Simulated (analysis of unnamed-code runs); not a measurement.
# Gap states of V_As–H in a monolayer of As₂S₃

An As vacancy with one hydrogen atom (V_As–H) in a single layer of As₂S₃, cut from the P2₁/c crystal, in a cell of 30 atoms before the defect (PBE). Dots mark filled levels, two electrons each.

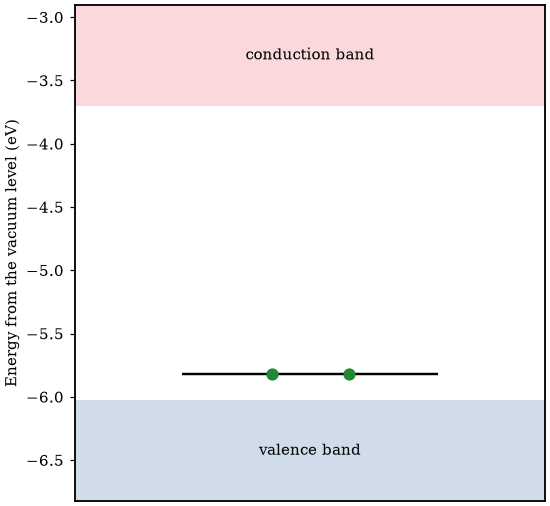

The host's gap runs from 6.03 to 3.70 eV below the vacuum, so it is 2.33 eV wide. PBE makes the gap too small as a rule. More than 0.15 eV from its edges the defect has one filled level, 0.21 eV above the valence edge, and no empty one. The neutral defect costs 0.96 eV under As-rich and 0.60 eV under S-rich conditions, with H taken from the pure element. One more level (one empty) lies closer to the band edges and is left out, since in such a cell it can't be told from the host's. The layer was cut from the bulk crystal; whether it can stand alone isn't tested. These are one-particle levels of the neutral defect at the zone centre; they show where charge could go, not at which Fermi level the charge changes.

Unless a measurement is named, the values are calculated.

Wall times in the study that this comes from, which may hold more runs than are used here (cutoff 420 eV), all on 4 threads of Intel Xeon Platinum 8488C (Sapphire Rapids), shared host:

| run | level | formula | atoms | k-mesh | wall time |
| --- | --- | --- | --- | --- | --- |
| cell relaxation | PBE | As2S3 | 10 | 8×3×1 | 4 min |
| SCF | PBE | As2S3 | 30 | 1×1×1 | 8.9 s |
| relaxation of atoms | PBE | As2S3 | 30 | 1×1×1 | 32 s |
| SCF and bands | PBE | As2S3 | 10 | 3×1×1 | 2 min |
| relaxation of atoms | PBE | As11HS18 | 30 | 1×1×1 | 2 min |
| relaxation of atoms | PBE, spin-polarised | As11HS18 | 30 | 1×1×1 | 9.7 min |
| SCF | PBE | As11HS18 | 30 | 1×1×1 | 27 s |
| SCF and DOS | PBE, spin-polarised | As11HS18 | 30 | 1×1×1 | 67 s |
